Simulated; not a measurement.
# InAs (F-43m): lattice stability ahead of a resistivity run

The plan: relax InAs (F-43m), check its phonons, and, if the lattice is stable, compute its Eliashberg function and ρ(T).

Main program and level: unnamed code; DFT PBE, scalar-relativistic, plane waves, PAW; PAW set soft_1.

### Step 1. The structure

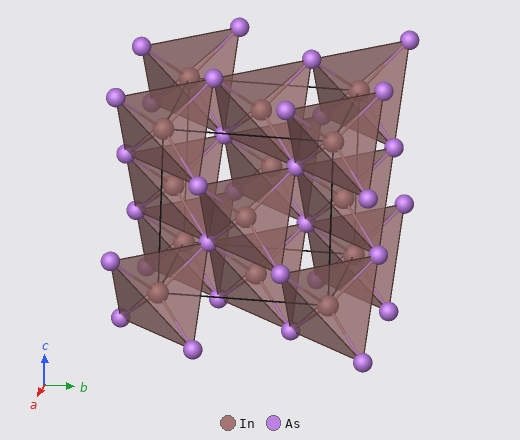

The cell as given, slightly off an axis (indium brown, arsenic purple). This picture shows the conventional cell, with its axes. Some periodic images of atoms are drawn too.

### Step 2. Relaxation

Lattice constant and positions set the bands and the force constants, so the cell is relaxed first.

The input, input.yaml:

```yaml
crystal:
  lattice:
    - [0.0, 3.018, 3.018]
    - [3.018, 0.0, 3.018]
    - [3.018, 3.018, 0.0]
  atoms:
    - { symbol: In, position: [0.0, 0.0, 0.0] }
    - { symbol: As, position: [0.25, 0.25, 0.25] }
kpoints:
  mp_grid: { grid: [8, 8, 8] }
hamiltonian:
  xc: pbe
  pseudopotentials: { kind: paw, paw: { folder: soft_1 } }
scf:
  occupations: { method: gaussian, width: 0.1 }
output:
  forces: true
  stress: true
  eigenvalues: true
  write_density: true
  write_potential: true
  elf: true
  volumetric_format: npy
relax:
  adjacent_minimum: "off"
  f_tol: 0.005
  max_steps: 80
  cell: { stress_tol: 0.05 }
```

The run is started by

```console
> dft run input.yaml --threads 4 --pin off --max-ram 12288MiB --backend cpu --events-out ev --progress --plain --runs-dir out
```

Numbers of over 12 decimals in the logs are rounded to 6 here.

The log of the run:

```text
Engine: dft, aarch64-unknown-linux-gnu
Pseudopotentials: kind: paw
Pseudopotential: In, paw, valence charge 13, recommended cutoff 420 eV (normal), soft_1/In.paw
Pseudopotential: As, paw, valence charge 15, recommended cutoff 420 eV (normal), soft_1/As.paw
Functional definition: PBE
  parameter kappa = 0.804
  parameter beta = 0.066725
  exchange = pbe_x(kappa = kappa, mu = beta*pi^2/3)
  correlation = pbe_c(beta = beta)
Crystal: 2 atoms, lattice volume = 54.978 Å³
Basis set: ecut = 420 eV, 1067 PW (Γ), exchange–correlation on 60×60×60 points (8 copies of the dense FFT grid, shifted against one another)
Bands: 18, of which v1, the nominal top of the filled ones, is band 14 counted from 1 (13 counted from 0)
Symmetry: 24 space group operations
Space group: F-43m (ITA 216), of the structure as read, at distance tolerance 3.8e-5 Å
k-points: 29 of 512 (time reversal used)
Non-local potential: In, projectors of the file, l = 0: 2, l = 1: 2, l = 2: 2, l = 3: 1
Non-local potential: As, projectors of the file, l = 0: 2, l = 1: 2, l = 2: 3, l = 3: 1
PAW form: soft (Blöchl's): semilocal exchange-correlation on the pseudo side does not see the compensation charge
PAW one-centre angular grid: In, 590 points (default); XC on 64 Gauss nodes
PAW one-centre angular grid: As, 590 points (default); XC on 64 Gauss nodes
Initial density: superposition of atomic densities (chi_scale 0.1, normalization cell, long waves kept (reshape's long-wave potential 0.00 eV rms))
Initial wavefunctions: pseudopotential atomic-orbital guess
Functional: x = pbe(κ = 0.804, μ = 0.219515), c = pbe(β = 0.066725)
SCF iter   1: F=—  HF=-10454.555992 eV  |F-HF|=—  |Δ(HF+E_count)|=         —  Δρ=2.97e-2  dr2=3.96e-1  ethr=3.10e-3  ⟨swp⟩=5.9  Hψ=2609  notcnv=0
preconditioner: auto → none  [insulator: Δε(μ)=1.081 eV  Ē_g=14.810 eV  σ=0.100 eV  W_gap=0.68  n_scr=14 (ndim 8)  ℏωp=21.2 eV  f_vac=0.007  D(μ)=0.07/eV (n_scr^D=0)  ε∞_Penn≈3.1]
SCF iter   2: F=—  HF=-10454.495589 eV  |F-HF|=—  |Δ(HF+E_count)|=   6.04e-2  Δρ=1.36e-2  dr2=7.27e-2  ethr=1.41e-3  ⟨swp⟩=2.0  Hψ=868  notcnv=0
SCF iter   3: F=—  HF=-10454.490780 eV  |F-HF|=—  |Δ(HF+E_count)|=   4.81e-3  Δρ=2.18e-3  dr2=5.59e-3  ethr=2.60e-4  ⟨swp⟩=3.0  Hψ=974  notcnv=0
SCF iter   4: F=—  HF=-10454.488738 eV  |F-HF|=—  |Δ(HF+E_count)|=   2.04e-3  Δρ=7.07e-4  dr2=1.39e-4  ethr=2.00e-5  ⟨swp⟩=2.0  Hψ=929  notcnv=0
SCF iter   5: F=—  HF=-10454.488786 eV  |F-HF|=—  |Δ(HF+E_count)|=   4.78e-5  Δρ=2.26e-4  dr2=1.06e-5  ethr=4.98e-7  ⟨swp⟩=2.7  Hψ=861  notcnv=0
SCF iter   6: F=—  HF=-10454.488798 eV  |F-HF|=—  |Δ(HF+E_count)|=   1.18e-5  Δρ=4.79e-5  dr2=1.25e-6  ethr=3.78e-8  ⟨swp⟩=2.2  Hψ=870  notcnv=0
SCF iter   7: F=-10454.488797 eV  HF=-10454.488797 eV  |F-HF|=3.18e-8  |Δ(HF+E_count)|=   7.22e-7  Δρ=6.96e-6  dr2=2.02e-8  ethr=3.57e-10  ⟨swp⟩=7.1  Hψ=3710  notcnv=0
SCF 1 converged in 7 iterations: F = -10454.488797 eV  dr2 = 2.02e-8
  greatest PAW one-centre occupation: 0.999 electrons in one spin orbital (limit 2), on the As atom at site 1 (counted from 0), in its partial waves of l = 2
relax step   1: F+E_penalty+E_count = -10454.48879739 eV  Δ(F+E_penalty+E_count) = +0.000e0 eV  max|allowed force component| = 1.359e-16 eV/Å  Δτ_max = 0.0000 Å  P = +4.301 GPa  Ω = 54.978 Å³  (7 SCF iters, dr2 threshold 1.00e-7 eV, accepted)
Crystal: 2 atoms, lattice volume = 60.492 Å³
Basis set: ecut = 420 eV, 1243 PW (Γ), exchange–correlation on 60×60×60 points (8 copies of the dense FFT grid, shifted against one another)
Initial density: handed on by an earlier stage of this run
Initial wavefunctions: those handed on with the density
iter 1 solved again at ethr=2.87e-5 eV; its pass at ethr=3.10e-3 eV (dr2=8.04e-3 eV) is discarded
SCF iter   1: F=—  HF=-10454.536605 eV  |F-HF|=—  |Δ(HF+E_count)|=         —  Δρ=3.03e-3  dr2=7.68e-3  ethr=2.87e-5  ⟨swp⟩=2.0  Hψ=3708  notcnv=0
preconditioner: auto → none  [insulator: Δε(μ)=0.752 eV  Ē_g=14.356 eV  σ=0.100 eV  W_gap=0.68  n_scr=14 (ndim 8)  ℏωp=20.3 eV  f_vac=0.131  D(μ)=0.07/eV (n_scr^D=0)  ε∞_Penn≈3.0]
SCF iter   2: F=—  HF=-10454.536417 eV  |F-HF|=—  |Δ(HF+E_count)|=   1.88e-4  Δρ=1.38e-3  dr2=1.12e-3  ethr=2.74e-5  ⟨swp⟩=2.0  Hψ=624  notcnv=0
SCF iter   3: F=—  HF=-10454.536783 eV  |F-HF|=—  |Δ(HF+E_count)|=   3.66e-4  Δρ=4.51e-4  dr2=2.01e-4  ethr=4.01e-6  ⟨swp⟩=2.0  Hψ=929  notcnv=0
SCF iter   4: F=—  HF=-10454.536803 eV  |F-HF|=—  |Δ(HF+E_count)|=   1.94e-5  Δρ=1.11e-4  dr2=5.05e-6  ethr=7.19e-7  ⟨swp⟩=2.0  Hψ=929  notcnv=0
SCF iter   5: F=—  HF=-10454.536805 eV  |F-HF|=—  |Δ(HF+E_count)|=   1.82e-6  Δρ=2.72e-5  dr2=3.08e-7  ethr=1.80e-8  ⟨swp⟩=3.0  Hψ=915  notcnv=0
SCF iter   6: F=-10454.536805 eV  HF=-10454.536805 eV  |F-HF|=1.39e-8  |Δ(HF+E_count)|=   6.36e-7  Δρ=7.29e-6  dr2=3.29e-8  ethr=7.14e-10  ⟨swp⟩=11.4  Hψ=4340  notcnv=0
SCF 2 converged in 6 iterations: F = -10454.536805 eV  dr2 = 3.29e-8
relax step   2: F+E_penalty+E_count = -10454.53680522 eV  Δ(F+E_penalty+E_count) = -4.801e-2 eV  max|allowed force component| = 3.451e-17 eV/Å  Δτ_max = 0.0000 Å  P = -0.988 GPa  Ω = 60.492 Å³  energy of the carried Pulay correction = -8.471e-4 eV  (6 SCF iters, dr2 threshold 2.00e-7 eV, accepted)
Crystal: 2 atoms, lattice volume = 59.380 Å³
Basis set: ecut = 420 eV, 1211 PW (Γ), exchange–correlation on 60×60×60 points (8 copies of the dense FFT grid, shifted against one another)
iter 1 solved again at ethr=1.00e-6 eV; its pass at ethr=3.10e-3 eV (dr2=2.81e-4 eV) is discarded
SCF iter   1: F=—  HF=-10454.540940 eV  |F-HF|=—  |Δ(HF+E_count)|=         —  Δρ=5.72e-4  dr2=2.60e-4  ethr=1.00e-6  ⟨swp⟩=2.9  Hψ=3621  notcnv=0
preconditioner: auto → none  [insulator: Δε(μ)=0.811 eV  Ē_g=14.426 eV  σ=0.100 eV  W_gap=0.68  n_scr=14 (ndim 8)  ℏωp=20.4 eV  f_vac=0.112  D(μ)=0.07/eV (n_scr^D=0)  ε∞_Penn≈3.0]
SCF iter   2: F=—  HF=-10454.540922 eV  |F-HF|=—  |Δ(HF+E_count)|=   1.77e-5  Δρ=2.60e-4  dr2=3.74e-5  ethr=9.29e-7  ⟨swp⟩=2.0  Hψ=619  notcnv=0
SCF iter   3: F=—  HF=-10454.540929 eV  |F-HF|=—  |Δ(HF+E_count)|=   7.11e-6  Δρ=8.28e-5  dr2=6.69e-6  ethr=1.34e-7  ⟨swp⟩=2.0  Hψ=929  notcnv=0
SCF iter   4: F=-10454.540929 eV  HF=-10454.540929 eV  |F-HF|=1.95e-7  |Δ(HF+E_count)|=   3.75e-7  Δρ=2.12e-5  dr2=1.64e-7  ethr=7.14e-10  ⟨swp⟩=8.6  Hψ=4457  notcnv=0
SCF 3 converged in 4 iterations: F = -10454.540929 eV  dr2 = 1.64e-7
relax step   3: F+E_penalty+E_count = -10454.54092901 eV  Δ(F+E_penalty+E_count) = -4.124e-3 eV  max|allowed force component| = 3.632e-17 eV/Å  Δτ_max = 0.0000 Å  P = -0.137 GPa  Ω = 59.380 Å³  energy of the carried Pulay correction = -6.828e-4 eV  (4 SCF iters, dr2 threshold 2.00e-7 eV, accepted)
[...]
relax step   4: F+E_penalty+E_count = -10454.54102832 eV  Δ(F+E_penalty+E_count) = -9.931e-5 eV  max|allowed force component| = 3.441e-17 eV/Å  Δτ_max = 0.0000 Å  P = +0.005 GPa  Ω = 59.204 Å³  energy of the carried Pulay correction = -6.566e-4 eV  (4 SCF iters, dr2 threshold 4.70e-8 eV, accepted)
Initial wavefunctions: pseudopotential atomic-orbital guess (no wavefunctions were taken with the density)
iter 1 solved again at ethr=8.06e-8 eV; its pass at ethr=3.10e-3 eV (dr2=2.26e-5 eV) is discarded
SCF iter   1: F=—  HF=-10454.540696 eV  |F-HF|=—  |Δ(HF+E_count)|=         —  Δρ=2.37e-4  dr2=1.53e-6  ethr=8.06e-8  ⟨swp⟩=3.1  Hψ=4035  notcnv=0
preconditioner: auto → none  [insulator: Δε(μ)=0.815 eV  Ē_g=14.439 eV  σ=0.100 eV  W_gap=0.68  n_scr=14 (ndim 8)  ℏωp=20.5 eV  f_vac=0.114  D(μ)=0.07/eV (n_scr^D=0)  ε∞_Penn≈3.0]
SCF iter   2: F=—  HF=-10454.541470 eV  |F-HF|=—  |Δ(HF+E_count)|=   7.74e-4  Δρ=1.18e-4  dr2=3.67e-7  ethr=5.46e-9  ⟨swp⟩=2.0  Hψ=784  notcnv=0
SCF iter   3: F=—  HF=-10454.541712 eV  |F-HF|=—  |Δ(HF+E_count)|=   2.42e-4  Δρ=2.35e-5  dr2=5.28e-8  ethr=1.31e-9  ⟨swp⟩=2.0  Hψ=639  notcnv=0
SCF iter   4: F=—  HF=-10454.541721 eV  |F-HF|=—  |Δ(HF+E_count)|=   8.98e-6  Δρ=4.60e-6  dr2=4.02e-9  ethr=1.89e-10  ⟨swp⟩=2.0  Hψ=784  notcnv=0
SCF iter   5: F=—  HF=-10454.541722 eV  |F-HF|=—  |Δ(HF+E_count)|=   2.79e-7  Δρ=5.77e-7  dr2=7.31e-11  ethr=1.43e-11  ⟨swp⟩=2.0  Hψ=929  notcnv=0
SCF iter   6: F=-10454.541722 eV  HF=-10454.541722 eV  |F-HF|=9.64e-11  |Δ(HF+E_count)|=   1.55e-9  Δρ=1.75e-7  dr2=9.60e-12  ethr=1.00e-12  ⟨swp⟩=6.0  Hψ=2353  notcnv=0
SCF 5 converged in 6 iterations: F = -10454.541722 eV  dr2 = 9.60e-12
relax step   5: F+E_penalty+E_count = -10454.54172175 eV  Δ(F+E_penalty+E_count) = -6.934e-4 eV  max|allowed force component| = 3.581e-17 eV/Å  Δτ_max = 0.0000 Å  P = +0.006 GPa  Ω = 59.204 Å³  stress off target by 6.19e-3 GPa  SCF on the basis re-selected at this cell (its energy is not comparable with the rows above)  (6 SCF iters)
basis re-selected at this cell: Δ(F+E_penalty+E_count) = -6.934e-4 eV, ΔP = +0.001 GPa vs the last step (what re-selecting the basis moved, of the pressure what is left beyond the Pulay correction that the steps carried, after the strain that the cell walked since its last selection, with what the two solves' SCF thresholds leave and, on support functions, any second-order correction that the steps lacked; it is no m [...]
SCF converged after 6 iterations
Free energy (F): -10454.541722 eV
Harris-Foulkes:  -10454.541722 eV  (|F-HF|=9.64e-11)
Internal energy: -10454.541394 eV  (E = F + TS)
E sigma→0 (E₀):  -10454.541558 eV
Entropy (-TS):   -0.000328 eV (-0.164 meV/atom)
Fermi energy:    6.836490 eV
--- Per-component energies (eV) ---
  E_band       = -337.552675
  E_kinetic    = 315.110806
  E_local      = -3568.833163  (includes V_loc(G=0)·N_el)
  E_nonlocal   = -66.222853
  E_hartree    = 1767.324623
  E_xc         = -212.584982
  E_vxc        = -162.135536  (∫ρ·V_xc dr)
  E_paw        = -6223.177468  (= ΣΔE_a)
  E_vpaw       = -390.121429  (= ΣTr[D̂ρ^β])
  E_aug_tail   = 0.000164  (compensation charges beyond the density's cutoff)
  E_ewald      = -2466.158520
  E_smearing   = -0.000328  (= −TS)
  E_closure    = -0.000000  (closes the sum)
  Σ components = -10454.541722   (vs F -10454.541722, Δ=0.00e0)
--- Forces (eV/Å), atoms counted from 1 ---
  atom   1  In     0.00000000    -0.00000000    -0.00000000
  atom   2  As    -0.00000000     0.00000000     0.00000000
  max |Σ_I F_I| component: 6.71e-17 eV/Å
--- Stress (GPa, compression-positive) ---
        0.006194       0.000000      -0.000000
        0.000000       0.006194       0.000000
        0.000000       0.000000       0.006194
  P = ⅓ Tr σ = 0.0062 GPa (0.062 kbar)
--- Band table (eV; the first three rows and the last of 29) ---
  k-point 0: bands = [... 10 lower, -4.6390, 6.2587, 6.8038, 6.8038, 6.8038, 10.6843, 10.6843, 10.6843]
  k-point 1: bands = [... 10 lower, -4.4971, 4.8654, 6.6332, 6.6332, 7.6970, 10.7866, 10.9404, 10.9404]
  k-point 2: bands = [... 10 lower, -4.1101, 3.2219, 6.2926, 6.2926, 7.8798, 11.3526, 11.3526, 11.7562]
  k-point 28: bands = [... 10 lower, -2.8690, 1.3797, 4.1326, 4.2259, 10.7209, 11.0746, 11.6179, 12.8595]
--- Relaxed structure (4 steps of the walk, 4 accepted, 1 SCFs on fresh bases) ---
  F+E_penalty+E_count = -10454.54172175 eV   max|allowed force component| = 3.581e-17 eV/Å   (the final SCF, on the basis selected at the relaxed cell)
  cell:  # Å, volume = 59.2042 Å³
    - [0, 3.093434, 3.093434]
    - [3.093434, 0, 3.093434]
    - [3.093434, 3.093434, 0]
  atoms:
    - { symbol: In, position: [0, 0, 0] }
    - { symbol: As, position: [0.25, 0.25, 0.25] }
```

Run time: 5.2 s. Hardware: 4 threads of Arm Neoverse V1, shared host; peak memory 0.38 GiB.

The steps of the relaxation:

```csv
step,energy less that of the first step (eV),largest force component (eV/Å),pressure (GPa),volume (Å³)
1,0.0000,0.0000,4.30,54.98
2,-0.0480,0.0000,-0.99,60.49
3,-0.0521,0.0000,-0.14,59.38
4,-0.0522,0.0000,0.00,59.20
5*,-0.0529,0.0000,0.01,59.20
```

Relaxation steps marked * repeat the geometry before them on a plane-wave basis chosen anew for their cell, so energy and pressure can jump there.

Forces are held to the 24 operations that the run works with; a distortion that breaks them can't arise in this run.

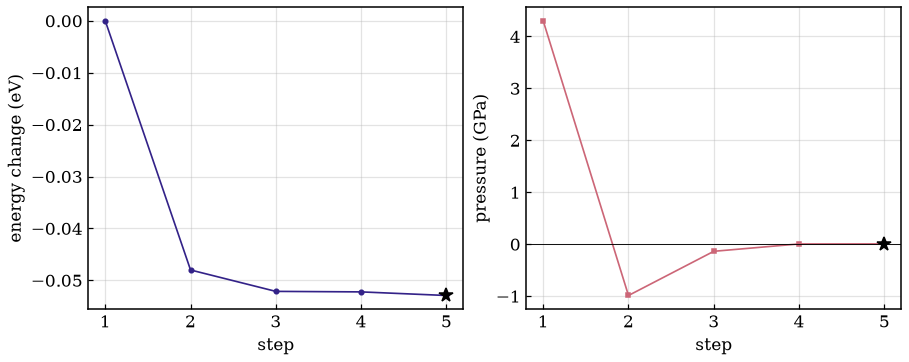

Energy and pressure along the relaxation. Stars mark steps on a basis chosen anew.

```
conventional cell, symmetrised  before  after  change
                         a (Å)   6.036  6.187  +2.5 %
                         b (Å)   6.036  6.187  +2.5 %
                         c (Å)   6.036  6.187  +2.5 %
              volume (Å³/atom)   27.49  29.60  +7.7 %
```

The relaxed structure:

```xyz
2
Lattice="0.0000 3.0934 3.0934 3.0934 0.0000 3.0934 3.0934 3.0934 0.0000" Properties=species:S:1:pos:R:3 pbc="T T T"
In    0.0000    0.0000    0.0000
As    1.5467    1.5467    1.5467
```

This step gave:

```yaml
gap_by_band_count: 7.11e-15 eV
pressure: 0.006194 GPa
volume_per_atom: 29.60 Å³/atom
metallic_on_mesh: yes
gap_on_the_k_mesh: 0 eV
```

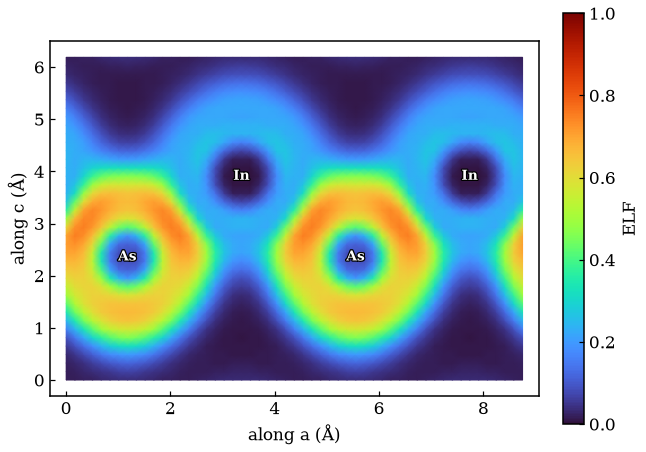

ELF in the ac plane of a cell with a along [110], b along [-110] and c along [001] of the cube at fractional y = 0.000, with atoms of In and As within 0.2 Å of it. It is the smooth field of the valence electrons, not physical close to the nuclei. The map starts off the cell's origin, so that atoms lie inside it.

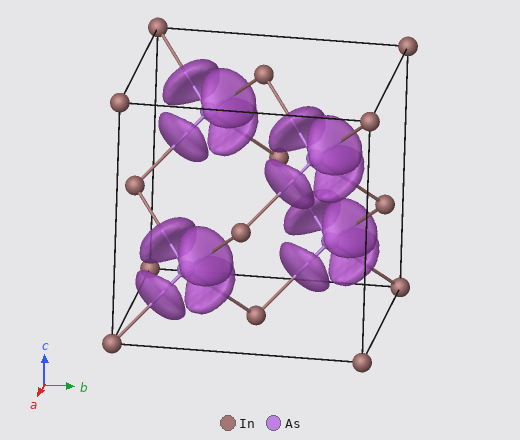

Surface of ELF = 0.67. Bonds to atoms that aren't drawn are left out.

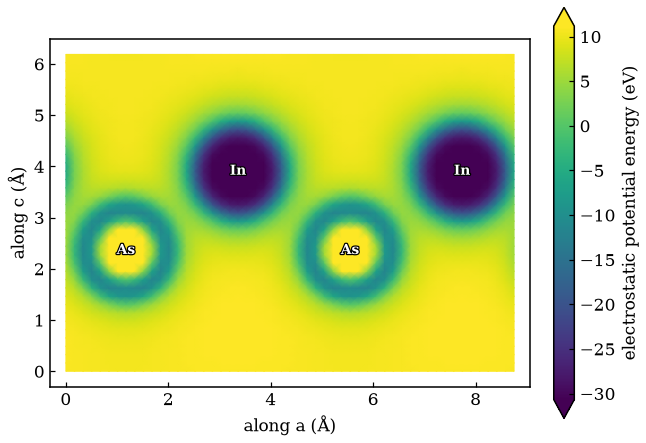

Electrostatic potential energy in the ac plane of a cell with a along [110], b along [-110] and c along [001] of the cube at fractional y = 0.000, with atoms of In and As within 0.2 Å of it. With pseudopotentials it is smooth inside the atoms' cores, unlike the true potential. The map starts off the cell's origin, so that atoms lie inside it.

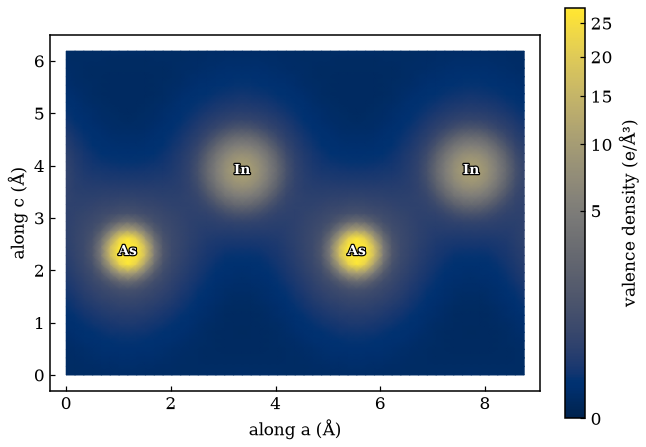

Valence density in the ac plane of a cell with a along [110], b along [-110] and c along [001] of the cube at fractional y = 0.000, with atoms of In and As within 0.2 Å of it. It is the smooth field of the valence electrons, not physical close to the nuclei. The map starts off the cell's origin, so that atoms lie inside it. The colour scale is stretched toward low values.

The largest force is now zero by symmetry and the largest stress component 0.0062 GPa, small enough for phonons.

[end of part 1 of 3]

[Logs are printed without paths, hosts, clocks, repeated set-up lines and the standing remarks that a program may print on its own settings, such as how far it seeks lower states.]

[Hosts, paths, dates, database ids (printed as entryN), source tags and the programs' standing remarks are cut or masked in the printed files.]
